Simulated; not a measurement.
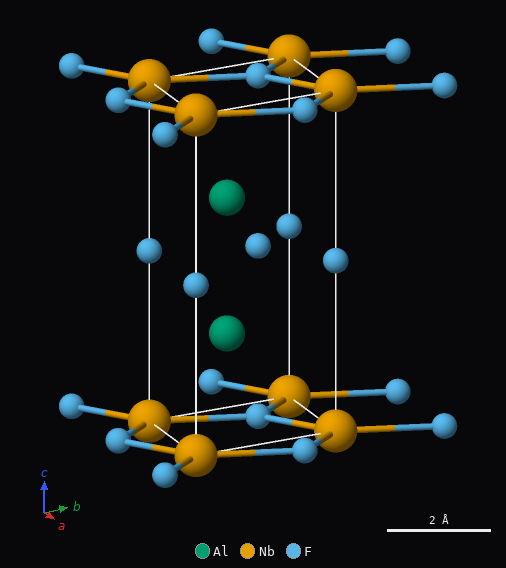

Drawn in the ball-and-stick manner and seen slightly off an axis. One conventional unit cell is framed, with atoms on its boundary repeated. Atoms just outside the outline that bond to atoms inside are added. Cell: a = 3.80 Å, b = 3.80 Å, c = 6.78 Å, α = 90.00°, β = 90.00°, γ = 120.00°.

Its origin is a structure type filled with these elements by a generator (whether the compound takes this form wasn't checked). Earlier steps of the study, as a rule a relaxation of our own, may have changed the cell and positions, so they can lie some per cent off the listed ones. The program was used for an electronic-structure calculation on it.

Question: Characterise what is shown.

Answer: The formula is NbAl$_{2}$F$_{3}$. Its lattice is primitive hexagonal, its space group P-6m2 (No. 187). Cell content 1 Nb, 2 Al, 3 F; Z = 1. Each Nb atom is coordinated by three F in a trigonal planar arrangement at about 2.2 Å. F takes three kinds of site: 1b with no bonds drawn; 1c with three Nb in a trigonal planar arrangement at about 2.2 Å; 1d with no bonds drawn. Not all metal-metal contacts are counted. The bonds build NbF layers parallel to (001); Al and some F atoms get no bond from the drawing's distance rule.

Computational set-up: unnamed code, DFT PBE, scalar-relativistic, plane waves, PAW, wavefunction cutoff 420 eV, Brillouin-zone sampling on a 12×12×6 mesh, Gaussian smearing of 0.1 eV, no spin polarisation.

Question: Predict the gap.

Answer: A metal: bands cross the Fermi level.

Question: List the Bader charges.

Answer: Nb +0.77 e; Al +0.87 e; F -0.84 e.

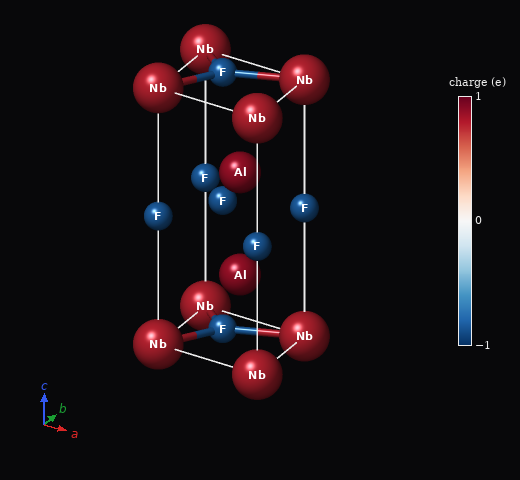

The atoms coloured by those charges. The run's cell of 6 atoms is drawn.

Question: Is the structure in equilibrium?

Answer: Yes. All forces vanish to within 0.01 eV/Å. The pressure is 0.0 GPa, close to zero.

Time and hardware: the PBE single point behind this (6 atoms in its input) took 2 min on one thread of Arm Neoverse V1, with a peak memory of 0.51 GiB. Launch command: `dft run input.yaml --threads 1 --pin off --max-ram 2560MiB --backend cpu --events-out ev --progress --plain --runs-dir out`. The host was shared, and the program was a development build.
